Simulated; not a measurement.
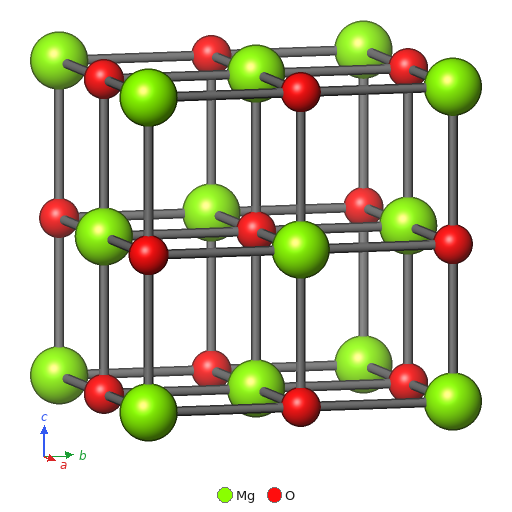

System: MgO, space group Fm-3m (No. 225). The picture shows the conventional cell.

The given structure:
```yaml
crystal:
  lattice:
    - [0.00000, 2.09700, 2.09700]
    - [2.09700, 0.00000, 2.09700]
    - [2.09700, 2.09700, 0.00000]
  atoms:
    - { symbol: Mg, position: [0.00000, 0.00000, 0.00000] }
    - { symbol: O, position: [0.50000, 0.50000, 0.50000] }
```

Method: plane-wave DFT, collinear spins; energies at scaled volumes of the given cell, shape and fractions fixed, counted from the fit's minimum, third-order Birch-Murnaghan fit. Level: rPW86-PBE, collinear spin.

k mesh 11×11×11; occupations Fermi–Dirac; smearing width 0.05 eV; potentials SSSP efficiency PAW; wave cutoff 680.3 eV; density cutoff 6803 eV.

Describe the result: the energy and pressure against volume. The volume takes the values 8.6681, 8.8525, 9.0370, 9.2214, 9.4058, 9.5902, 9.7747 Å³/atom.

A third-order Birch–Murnaghan fit gives V0 = 9.76 Å³/atom, B0 = 148 GPa and B′ = 4.2. The energy falls from 69.06 meV/atom at volume 8.6681 Å³/atom to 0.01 meV/atom at 9.7747 Å³/atom. The pressure falls from 22.51 GPa at volume 8.6681 Å³/atom to −0.24 GPa at 9.7747 Å³/atom, and changes sign near 9.76 Å³/atom.

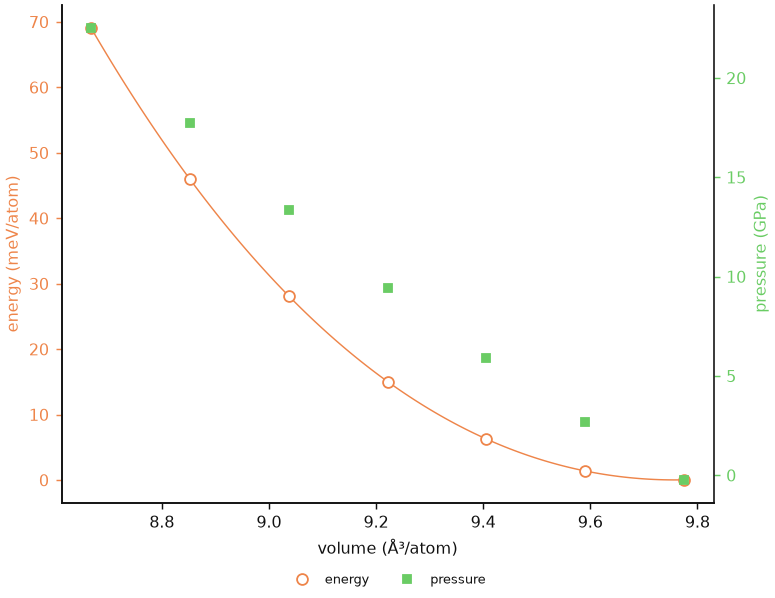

Caveats: the fit and the printed pressures don't fully agree, or the minimum lies near the end of the range; the functional was run on potentials made for another functional; the program warns: seeded moment not kept.

Run time: the rPW86-PBE equation of state behind this (2 atoms in its input) took 16 s of wall time on 2 threads of Arm Neoverse V1. The host was shared, so the time is rough. The program was a development build.
